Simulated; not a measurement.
**TlBr (Pm-3m): least direct gap against volume**

The cell of TlBr (Pm-3m) is scaled evenly and the response computed anew at each volume, on one mesh.

Cell: a, b, c = 3.980, 3.980, 3.980 Å (primitive vectors), 2 atoms.

Method: PBEsol, independent particles, k-mesh 6×6×6 with interpolation inside its cells, Gaussian parameter 0.1 eV.

Launch of the response step: `dft run input.yaml --threads 4 --pin off --max-ram 8192MiB --backend cpu --events-out ev --progress --plain --runs-dir out`. The series took 30 s in all, on 4 threads of Intel(R) Xeon(R) Processor @ 2.70GHz, on a shared host.

```tsv
V/V₀	V (Å³, primitive cell)	least direct gap (eV)
0.94	59.26	1.551
0.96	60.52	1.613
0.98	61.78	1.673
1.00	63.04	1.729
1.02	64.31	1.782
1.04	65.57	1.832
1.06	66.83	?
```

For small changes the quantity should be close to linear in ln V.

Working, on the rows shown:

| x = ln(V/V₀) | y = least direct gap |
| --- | --- |
| -0.0618754 | 1.551 |
| -0.040822 | 1.613 |
| -0.0202027 | 1.673 |
| 0 | 1.729 |
| 0.0198026 | 1.782 |
| 0.0392207 | 1.832 |

Means: x̄ = -0.010646, ȳ = 1.6967. Σ(x − x̄)(y − ȳ) = 0.0199, Σ(x − x̄)² = 0.007154. Slope = 0.0199 / 0.007154 = 2.782; intercept = ȳ − slope · x̄ = 1.7263. The line misses the rows shown by at most 0.0034 eV.

What does the fit predict for the withheld row, and how well does it do?

At x = 0.058269 the line gives y = 1.8884 eV. The run gave 1.880 eV, so the extrapolation is off by 0.0084 eV, 3 % of the range in the table.

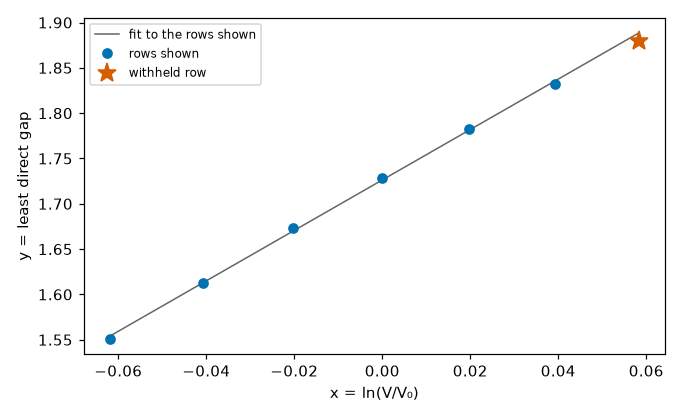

Between the rows on either side of x = 0 the slope is (1.782 − 1.673) / (0.019803 − (-0.020203)) = 2.725. That is a volume deformation potential of 2.7 eV: the least direct gap on this mesh narrows by 27 meV for each per cent of compression. Spin-orbit coupling is left out.

[Logs are printed without paths, hosts, clocks, repeated set-up lines and the standing remarks that a program may print on its own settings, such as how far it seeks lower states.]
